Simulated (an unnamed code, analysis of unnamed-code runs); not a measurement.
# Preparing LaNbO4 (C2/c) as a host crystal

Aim: the runs on the perfect crystal LaNbO4 (C2/c) that a defect calculation needs first.

Main program and level: unnamed code; plane-wave PAW DFT, LDA; relaxation of the host's cell and atoms, in the first sound run; inputs show where later runs differ.

## (1) The starting structure

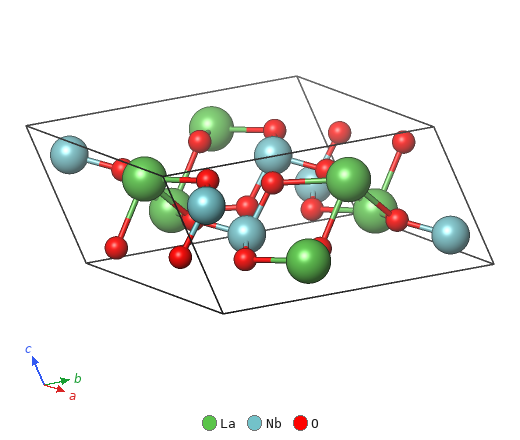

Start, viewed slightly off an axis; lanthanum green, niobium teal, oxygen red. This picture shows the conventional cell, with its axes. Some periodic images of atoms are drawn too.

## (2) Host cell relaxation

Lattice and positions are set free, within the symmetry that the program keeps.

File cell/input.yaml:

```yaml
crystal:
  lattice:
    - [3.6903076, -5.7743674, 0.0]
    - [3.6903076, 5.7743674, 0.0]
    - [-3.4407208, 0.0, 3.9500906]
  atoms:
    - { symbol: La, position: [0.6294335, 0.3705665, 0.75] }
    - { symbol: La, position: [0.3705665, 0.6294335, 0.25] }
    - { symbol: Nb, position: [0.10453153, 0.89546847, 0.75] }
    - { symbol: Nb, position: [0.89546847, 0.10453153, 0.25] }
    - { symbol: O, position: [0.79365051, 0.7290684, 0.31249449] }
    - { symbol: O, position: [0.2709316, 0.20634949, 0.18750551] }
    - { symbol: O, position: [0.20634949, 0.2709316, 0.68750551] }
    - { symbol: O, position: [0.7290684, 0.79365051, 0.81249449] }
    - { symbol: O, position: [0.05493291, 0.64330766, 0.83925586] }
    - { symbol: O, position: [0.35669234, 0.94506709, 0.66074414] }
    - { symbol: O, position: [0.94506709, 0.35669234, 0.16074414] }
    - { symbol: O, position: [0.64330766, 0.05493291, 0.33925586] }
basis:
  ecutwfc: 420
  xc_grid: 2
hamiltonian:
  xc: lda
kpoints:
  mp_grid: { grid: [6, 6, 7] }
scf:
  occupations: { method: fixed }
  max_iter: 100
relax:
  f_tol: 0.005
  max_steps: 60
  cell: {}
output:
  forces: true
  stress: true
checkpoint:
  write: "../cell.run"
  compress: false
  write_wavefunctions: false
  write_every: 100000
```

Started as:

```
dft run input.yaml --threads 12 --pin off --max-ram 56524MiB --backend cuda --events-out ev --progress --plain --runs-dir out --max-vram 78GiB
```

Numbers of over 12 decimals in the logs are rounded to 6 here.

Log:

```text
Engine: dft, aarch64-unknown-linux-gnu
[...]
Pseudopotential: La, paw, valence charge 11, recommended cutoff 420 eV (normal), La.paw
Pseudopotential: Nb, paw, valence charge 13, recommended cutoff 420 eV (normal), Nb.paw
Pseudopotential: O, paw, valence charge 6, recommended cutoff 420 eV (normal), O.paw
Functional definition: SPW92
[...]
Crystal: 12 atoms, lattice volume = 168.346 Å³
Basis set: ecut = 420 eV, 3307 PW (Γ), exchange–correlation on 96×96×72 points (8 copies of the dense FFT grid, shifted against one another)
Bands: 60, of which v1, the nominal top of the filled ones, is band 48 counted from 1 (47 counted from 0)
[...]
Space group: C2/c (ITA 15), of the structure as read, at distance tolerance 5.5e-5 Å
k-points: 76 of 252
[...]
Functional: x = slater, c = lda
[...]
Crystal: 12 atoms, lattice volume = 149.909 Å³
Basis set: ecut = 420 eV, 2903 PW (Γ), exchange–correlation on 96×96×72 points (8 copies of the dense FFT grid, shifted against one another)
[...]
automatic band count: iteration 1 solves 56 bands in place of 60: the levels show a gap, and the empty bands left out lie too high to hold charge; the band table lists the bands solved (type scf.n_ext [...]
[...]
SCF 8 converged in 6 iterations: F = -25498.045157 eV  dr2 = 4.82e-9
[...]
SCF 10 converged in 8 iterations: F = -25498.010545 eV  dr2 = 8.09e-12
[...]
SCF 14 converged in 5 iterations: F = -25498.013367 eV  dr2 = 1.21e-9
[...]
SCF converged after 6 iterations
[...]
--- Forces (eV/Å), atoms counted from 1 ---
[...]
--- Stress (GPa, compression-positive) ---
       -0.019266       0.000000       0.008540
        0.000000      -0.024599       0.000000
        0.008540       0.000000      -0.004154
  P = ⅓ Tr σ = -0.0160 GPa (-0.160 kbar)
--- Band table (eV; the first three rows and the last of 76) ---
[...]
--- Relaxed structure (13 steps of the walk, 12 accepted, 2 SCFs on fresh bases) ---
[...]
```

Run time: 14 s. Hardware: 1 × NVIDIA GB200 with 12 threads of Arm Neoverse V2, shared host; peak memory 1.1 GiB; 41 s of CPU time.

Step by step:

| step | energy less that of the first step (eV) | largest force component (eV/Å) | pressure (GPa) | volume (Å³) |
| --- | --- | --- | --- | --- |
| 1 | 0.0000 | 0.5338 | -9.72 | 168.35 |
| 2 | -0.0198 | 0.4628 | 10.36 | 149.91 |
| 3 | -0.3191 | 0.0837 | -1.30 | 160.33 |
| 4 | -0.3379 | 0.0625 | 0.44 | 158.79 |
| 5 | -0.3469 | 0.0561 | 0.50 | 158.58 |
| 6 | -0.3546 | 0.0615 | 0.11 | 158.35 |
| 7 | -0.3556 | 0.0397 | 0.01 | 158.57 |
| 8 | -0.3556 | 0.0159 | -0.02 | 158.60 |
| 9 | -0.3557 | 0.0049 | 0.00 | 158.57 |
| 10 | -0.3209 | 0.0049 | -0.39 | 158.57 |
| 11 | -0.3239 | 0.0283 | 0.10 | 158.08 |
| 12 | -0.3239 | 0.0100 | 0.03 | 158.11 |
| 13 | -0.3237 | 0.0066 | -0.01 | 158.15 |
| 14 | -0.3238 | 0.0005 | 0.00 | 158.14 |
| 15 | -0.3216 | 0.0005 | -0.02 | 158.14 |

The log counts 2 steps on a newly chosen plane-wave basis, not all of them marked here; energy and pressure can jump at such steps. Relaxation step 2 was tried and not accepted.

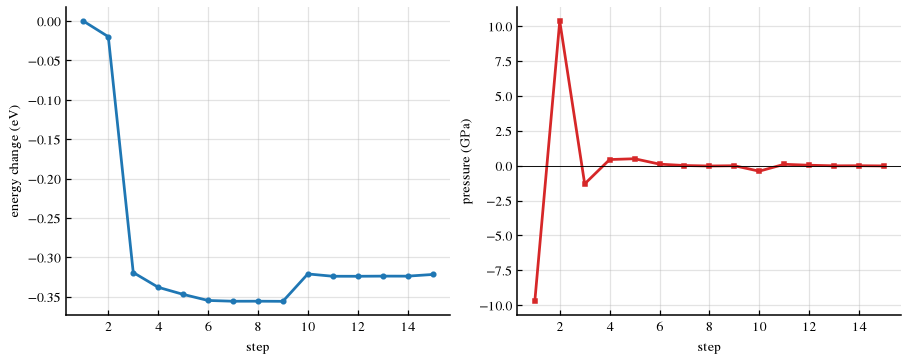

Energy and pressure along the relaxation.

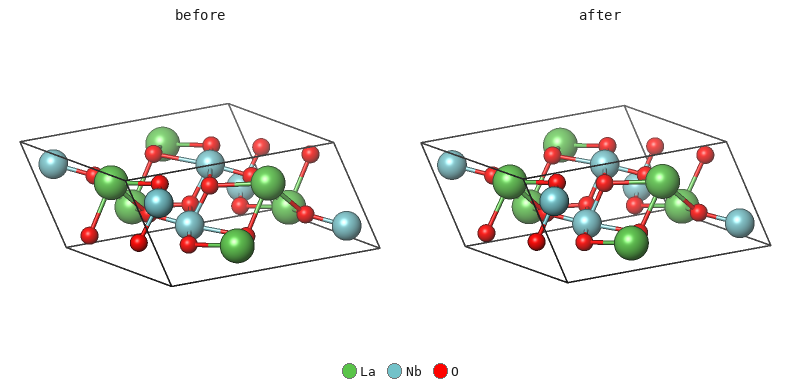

Before and after, at one scale.

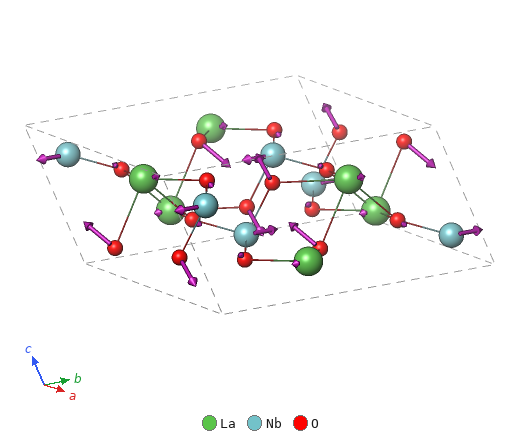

Displacements in the relaxation, exaggerated, measured against the changing cell; the longest in the cell stands for 0.09 Å. Some periodic images of atoms are drawn too.

| cell as run | before | after | change |
| --- | --- | --- | --- |
| a (Å) | 6.853 | 6.674 | -2.6 % |
| b (Å) | 6.853 | 6.674 | -2.6 % |
| c (Å) | 5.238 | 5.101 | -2.6 % |
| α (°) | 110.71 | 110.05 | -0.6 % |
| β (°) | 110.71 | 110.05 | -0.6 % |
| γ (°) | 114.84 | 115.14 | +0.3 % |
| volume (Å³/atom) | 14.03 | 13.18 | -6.1 % |

The atoms that moved most (Å, as changes of fractional coordinates times the final cell):

| atom | dx | dy | dz | length |
| --- | --- | --- | --- | --- |
| O8 | 0.082 | -0.020 | -0.040 | 0.094 |
| O7 | -0.082 | -0.020 | 0.040 | 0.094 |
| O6 | -0.082 | 0.020 | 0.040 | 0.094 |
| O5 | 0.082 | 0.020 | -0.040 | 0.094 |
| Nb4 | 0.000 | -0.072 | 0.000 | 0.072 |
| Nb3 | 0.000 | 0.072 | 0.000 | 0.072 |
| La2 | 0.000 | 0.023 | 0.000 | 0.023 |
| La1 | 0.000 | -0.023 | 0.000 | 0.023 |

This step gave:

```yaml
pressure: -0.01601 GPa
```

The relaxation ends with a largest force component of 5.2e-4 eV/Å and a pressure of -0.02 GPa.

## (3) Dielectric tensors of the host

The response to a uniform electric field gives the electronic dielectric tensor.

This step: plane-wave PAW DFPT, PBEsol; dielectric tensors, Born charges and zone-centre modes of the host (unnamed code).

File eps/input.yaml:

```yaml
crystal:
  lattice:
    - [3.5788291856, -5.633377549, 0.0346455447]
    - [3.5788291856, 5.633377549, 0.0346455447]
    - [-3.2996975586, 0.0, 3.8901080554]
  atoms:
    - { symbol: La, position: [0.6314510463, 0.3685489537, 0.75] }
    - { symbol: La, position: [0.3685489537, 0.6314510463, 0.25] }
    - { symbol: Nb, position: [0.098127479, 0.901872521, 0.75] }
    - { symbol: Nb, position: [0.901872521, 0.098127479, 0.25] }
    - { symbol: O, position: [0.7984659048, 0.7375092198, 0.3019889169] }
    - { symbol: O, position: [0.2624907802, 0.2015340952, 0.1980110831] }
    - { symbol: O, position: [0.2015340952, 0.2624907802, 0.6980110831] }
    - { symbol: O, position: [0.7375092198, 0.7984659048, 0.8019889169] }
    - { symbol: O, position: [0.0562577847, 0.6451409401, 0.8380138159] }
    - { symbol: O, position: [0.3548590599, 0.9437422153, 0.6619861841] }
    - { symbol: O, position: [0.9437422153, 0.3548590599, 0.1619861841] }
    - { symbol: O, position: [0.6451409401, 0.0562577847, 0.3380138159] }
basis:
  ecutwfc: 420
hamiltonian:
  xc: pbesol
kpoints:
  mp_grid: { grid: [5, 5, 6] }
scf:
  occupations: { method: fixed }
  max_iter: 100
phonons:
  method: dfpt
  dielectric: true
  rigid_motions: translations
```

Log:

```text
[...]
Crystal: 12 atoms, lattice volume = 158.144 Å³
Basis set: ecut = 420 eV, 3079 PW (Γ), exchange–correlation on 90×90×72 points (8 copies of the dense FFT grid, shifted against one another)
Bands: 60, of which v1, the nominal top of the filled ones, is band 48 counted from 1 (47 counted from 0)
[...]
k-points: 76 of 150 (irreducible under 1 space group operation, time reversal used)
[...]
SCF iter   1: F=—  HF=-25818.232762 eV  |F-HF|=—  |Δ(HF+E_count)|=         —  Δρ=1.68e-2  dr2=3.78e-1  ethr=1.77e-3  ⟨swp⟩=4.2  Hψ=15294  notcnv=0  defer=731
[...]
SCF iter   2: F=—  HF=-25818.155741 eV  |F-HF|=—  |Δ(HF+E_count)|=   7.70e-2  Δρ=5.00e-3  dr2=3.50e-2  ethr=3.93e-4  ⟨swp⟩=2.2  Hψ=8324  notcnv=0  defer=747
[...]
SCF iter   9: F=—  HF=-25818.150406 eV  |F-HF|=—  |Δ(HF+E_count)|=   3.54e-8  Δρ=6.31e-7  dr2=8.59e-10  ethr=2.01e-11  ⟨swp⟩=2.0  Hψ=6872  notcnv=0  defer=664
SCF iter  10: F=-25818.150406 eV  HF=-25818.150406 eV  |F-HF|=2.91e-11  |Δ(HF+E_count)|=   1.12e-9  Δρ=1.65e-7  dr2=7.92e-11  ethr=1.00e-12  ⟨swp⟩=18.8  Hψ=36674  notcnv=0
SCF 1 converged in 10 iterations: F = -25818.150406 eV  dr2 = 7.92e-11
[...]
SCF converged after 10 iterations
[...]
```

The job ended after 27 s (1 × NVIDIA GB200 with 12 threads; peak memory 4.1 GiB).

Electronic dielectric tensor:

```
 5.20  0.00 -0.27
 0.00  4.83  0.00
-0.27  0.00  5.00
```

Static dielectric tensor:

```
26.35  0.00 -8.57
 0.00 15.07  0.00
-8.57  0.00 22.95
```

The principal values of the electronic dielectric tensor are 4.81, 4.83 and 5.38. The principal values of the static dielectric tensor are 15.07, 15.92 and 33.38.

## (4) Primitive cell on a dense mesh

A dense mesh gives the host's converged energy, against which the supercell's sampling is tested.

This step: plane-wave PAW DFT, LDA; single point of the host's primitive cell on a dense mesh (unnamed code).

dense/input.yaml, as its differences from eps/input.yaml of step 3:

```diff
@@ -20,12 +20,9 @@
   ecutwfc: 420
+  xc_grid: 2
 hamiltonian:
-  xc: pbesol
+  xc: lda
 kpoints:
-  mp_grid: { grid: [5, 5, 6] }
+  mp_grid: { grid: [6, 6, 7] }
 scf:
-  occupations: { method: fixed }
-  max_iter: 100
-phonons:
-  method: dfpt
-  dielectric: true
-  rigid_motions: translations
+  occupations: { method: fermi_dirac, width: 0.01 }
+  max_iter: 80
```

Log:

```text
[...]
Crystal: 12 atoms, lattice volume = 158.144 Å³
Basis set: ecut = 420 eV, 3079 PW (Γ), exchange–correlation on 90×90×72 points (8 copies of the dense FFT grid, shifted against one another)
Bands: 60, of which v1, the nominal top of the filled ones, is band 48 counted from 1 (47 counted from 0)
[...]
k-points: 76 of 252
[...]
SCF iter   2: F=—  HF=-25498.021035 eV  |F-HF|=—  |Δ(HF+E_count)|=   9.29e-2  Δρ=6.42e-3  dr2=4.39e-2  ethr=4.75e-4  ⟨swp⟩=2.9  Hψ=8738  notcnv=0  defer=486
[...]
SCF iter   7: F=—  HF=-25498.011243 eV  |F-HF|=—  |Δ(HF+E_count)|=   2.42e-6  Δρ=1.51e-5  dr2=5.02e-7  ethr=1.33e-8  ⟨swp⟩=2.5  Hψ=7049  notcnv=0  defer=182
SCF iter   8: F=-25498.011244 eV  HF=-25498.011243 eV  |F-HF|=8.56e-9  |Δ(HF+E_count)|=   1.73e-7  Δρ=3.03e-6  dr2=2.06e-8  ethr=1.65e-10  ⟨swp⟩=3.0  Hψ=8490  notcnv=0
SCF 1 converged in 8 iterations: F = -25498.011244 eV  dr2 = 2.06e-8
[...]
SCF converged after 8 iterations
Free energy (F): -25498.011244 eV
[...]
Fermi energy:    11.151454 eV
[...]
```

Wall time 1.6 s (1 × NVIDIA GB200 with 12 threads); peak memory 1.1 GiB; 3 s of CPU time.

## (5) Self-consistent run

This step: plane-wave PAW DFT, LDA; single point of the defect-free supercell, a test of its k-points (unnamed code).

System of this step: LaNbO4 (C2/c). The cell holds 192 atoms: 32 La, 32 Nb and 128 O. Its edges and angles: a = 13.348 Å, b = 13.348 Å, c = 20.404 Å, α = 110.1°, β = 110.1°, γ = 115.1°.

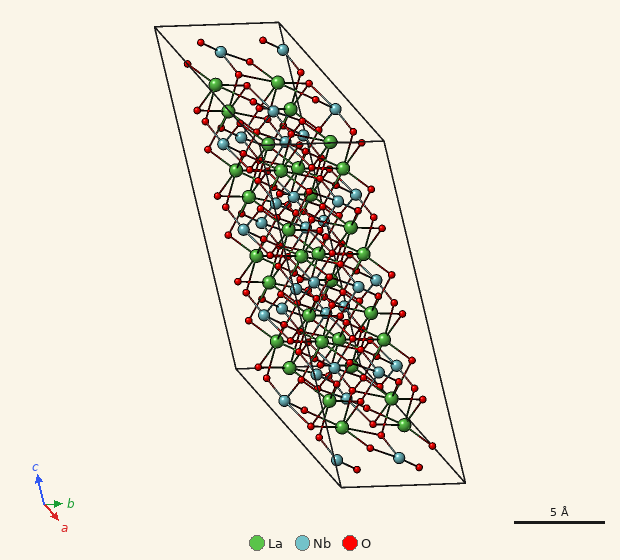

The cell of this step (lanthanum green, niobium teal, oxygen red).

File pristine.sampling/input.yaml:

```yaml
crystal:
  lattice:
    - [7.1576583711, -11.266755098, 0.0692910894]
    - [7.1576583711, 11.266755098, 0.0692910894]
    - [-13.1987902342, 0.0, 15.5604322216]
  atoms:
    - { symbol: La, position: [0.3157255232, 0.1842744768, 0.1875] }
    - { symbol: La, position: [0.1842744768, 0.3157255232, 0.0625] }
    - { symbol: Nb, position: [0.0490637395, 0.4509362605, 0.1875] }
    - { symbol: Nb, position: [0.4509362605, 0.0490637395, 0.0625] }
    - { symbol: O, position: [0.3992329524, 0.3687546099, 0.0754972292] }
    - { symbol: O, position: [0.1312453901, 0.1007670476, 0.0495027708] }
    - { symbol: O, position: [0.1007670476, 0.1312453901, 0.1745027708] }
    - { symbol: O, position: [0.3687546099, 0.3992329524, 0.2004972292] }
    - { symbol: O, position: [0.0281288924, 0.32257047, 0.209503454] }
    - { symbol: O, position: [0.17742953, 0.4718711076, 0.165496546] }
    - { symbol: O, position: [0.4718711076, 0.17742953, 0.040496546] }
    - { symbol: O, position: [0.32257047, 0.0281288924, 0.084503454] }
    - { symbol: La, position: [0.3157255232, 0.1842744768, 0.4375] }
    - { symbol: La, position: [0.1842744768, 0.3157255232, 0.3125] }
    - { symbol: Nb, position: [0.0490637395, 0.4509362605, 0.4375] }
    - { symbol: Nb, position: [0.4509362605, 0.0490637395, 0.3125] }
    - { symbol: O, position: [0.3992329524, 0.3687546099, 0.3254972292] }
    - { symbol: O, position: [0.1312453901, 0.1007670476, 0.2995027708] }
    - { symbol: O, position: [0.1007670476, 0.1312453901, 0.4245027708] }
    - { symbol: O, position: [0.3687546099, 0.3992329524, 0.4504972292] }
    - { symbol: O, position: [0.0281288924, 0.32257047, 0.459503454] }
    - { symbol: O, position: [0.17742953, 0.4718711076, 0.415496546] }
    - { symbol: O, position: [0.4718711076, 0.17742953, 0.290496546] }
    - { symbol: O, position: [0.32257047, 0.0281288924, 0.334503454] }
    - { symbol: La, position: [0.3157255232, 0.1842744768, 0.6875] }
    - { symbol: La, position: [0.1842744768, 0.3157255232, 0.5625] }
    - { symbol: Nb, position: [0.0490637395, 0.4509362605, 0.6875] }
    - { symbol: Nb, position: [0.4509362605, 0.0490637395, 0.5625] }
    - { symbol: O, position: [0.3992329524, 0.3687546099, 0.5754972292] }
    - { symbol: O, position: [0.1312453901, 0.1007670476, 0.5495027708] }
[... 156 atom lines left out ...]
    - { symbol: O, position: [0.6007670476, 0.6312453901, 0.9245027708] }
    - { symbol: O, position: [0.8687546099, 0.8992329524, 0.9504972292] }
    - { symbol: O, position: [0.5281288924, 0.8225704701, 0.959503454] }
    - { symbol: O, position: [0.6774295299, 0.9718711076, 0.915496546] }
    - { symbol: O, position: [0.9718711076, 0.6774295299, 0.790496546] }
    - { symbol: O, position: [0.8225704701, 0.5281288924, 0.834503454] }
basis:
  ecutwfc: 420
  xc_grid: 2
hamiltonian:
  xc: lda
kpoints:
  mp_grid: { grid: [1, 1, 1] }
scf:
  occupations: { method: fermi_dirac, width: 0.01 }
  max_iter: 80
```

Log:

```text
[...]
Crystal: 192 atoms, lattice volume = 2530.306 Å³
Basis set: ecut = 420 eV, 49379 PW (Γ), exchange–correlation on 180×180×288 points (8 copies of the dense FFT grid, shifted against one another)
Bands: 960, of which v1, the nominal top of the filled ones, is band 768 counted from 1 (767 counted from 0)
[...]
k-points: 1
[...]
SCF iter   2: F=—  HF=-407968.205252 eV  |F-HF|=—  |Δ(HF+E_count)|=    1.48e0  Δρ=6.31e-3  dr2=6.90e-1  ethr=4.66e-4  ⟨swp⟩=2.0  Hψ=1718  notcnv=0  defer=186
[...]
SCF iter   7: F=—  HF=-407968.051240 eV  |F-HF|=—  |Δ(HF+E_count)|=   4.26e-3  Δρ=1.36e-5  dr2=6.72e-6  ethr=1.27e-8  ⟨swp⟩=2.0  Hψ=1489  notcnv=0  defer=116
SCF iter   8: F=-407968.051243 eV  HF=-407968.051243 eV  |F-HF|=5.88e-8  |Δ(HF+E_count)|=   2.59e-6  Δρ=3.04e-6  dr2=3.12e-7  ethr=6.51e-11  ⟨swp⟩=3.0  Hψ=1822  notcnv=0
SCF 1 converged in 8 iterations: F = -407968.051243 eV  dr2 = 3.12e-7
[...]
SCF converged after 8 iterations
Free energy (F): -407968.051243 eV
[...]
Fermi energy:    11.150366 eV
[...]
```

Elapsed: 2.6 s, on 1 × NVIDIA GB200 with 12 threads; peak memory 1.6 GiB; 4.7 s of CPU time.

Numbers from this step:

```yaml
energy_over_dense_mesh: 6.70e-4 eV/atom
```

## (6) Defect free supercell relaxed from its symmetric sites

This cell, the one that will hold the defects, is built from the relaxed host. Its coarser k-points can move the atoms a little, so it is relaxed from the symmetric sites, as the reference for the test of stability.

This step: plane-wave PAW DFT, LDA; relaxation of the defect-free supercell from its symmetric sites (unnamed code).

pristine.symmetric/input.yaml, as its differences from pristine.sampling/input.yaml of step 5:

```diff
@@ -53 +53,12 @@
   max_iter: 80
+output:
+  forces: true
+relax:
+  f_tol: 0.01
+  max_steps: 60
+  escape_saddle: false
+checkpoint:
+  write: "../pristine.symmetric.run"
+  compress: false
+  write_wavefunctions: false
+  write_every: 100000
```

Log:

```text
[...]
Crystal: 192 atoms, lattice volume = 2530.306 Å³
Basis set: ecut = 420 eV, 49379 PW (Γ), exchange–correlation on 180×180×288 points (8 copies of the dense FFT grid, shifted against one another)
Bands: 960, of which v1, the nominal top of the filled ones, is band 768 counted from 1 (767 counted from 0)
[...]
SCF 1 converged in 8 iterations: F = -407968.051243 eV  dr2 = 2.94e-7
[...]
relax step   1: F+E_penalty+E_count = -407968.05124315 eV  Δ(F+E_penalty+E_count) = +0.000e0 eV  max|allowed force component| = 1.490e-2 eV/Å  Δτ_max = 0.0000 Å  (8 SCF iters, dr2 threshold 2.50e-6 eV [...]
[...]
SCF iter   1: F=—  HF=-407968.047472 eV  |F-HF|=—  |Δ(HF+E_count)|=         —  Δρ=1.83e-4  dr2=3.36e-4  ethr=2.22e-8  ⟨swp⟩=2.0  Hψ=2626  notcnv=0  defer=186
[...]
SCF iter   2: F=—  HF=-407968.047399 eV  |F-HF|=—  |Δ(HF+E_count)|=   7.27e-5  Δρ=9.60e-5  dr2=1.01e-4  ethr=2.18e-8  ⟨swp⟩=1.0  Hψ=774  notcnv=0  defer=186
[...]
SCF 2 converged in 5 iterations: F = -407968.051555 eV  dr2 = 9.86e-8
relax step   2: F+E_penalty+E_count = -407968.05155528 eV  Δ(F+E_penalty+E_count) = -3.121e-4 eV  max|allowed force component| = 6.003e-3 eV/Å  Δτ_max = 0.0012 Å  (5 SCF iters, accepted)
SCF converged after 5 iterations
[...]
```

Wall time 3.6 s (1 × NVIDIA GB200 with 12 threads); peak memory 1.7 GiB; 8.4 s of CPU time.

No atom moved by 0.005 Å in the relaxation.

[end of part 1 of 2]

[Logs are printed without paths, hosts, clocks, repeated set-up lines and the standing remarks that a program may print on its own settings, such as how far it seeks lower states.]

[Hosts, paths, dates, database ids (printed as entryN), source tags and the programs' standing remarks are cut or masked in the printed files.]

[Runs of the host that timed out are not shown.]

[For some hosts the program warned that the k-mesh of the response run may be too coarse for force constants and the static dielectric constant; such warnings are not always shown.]
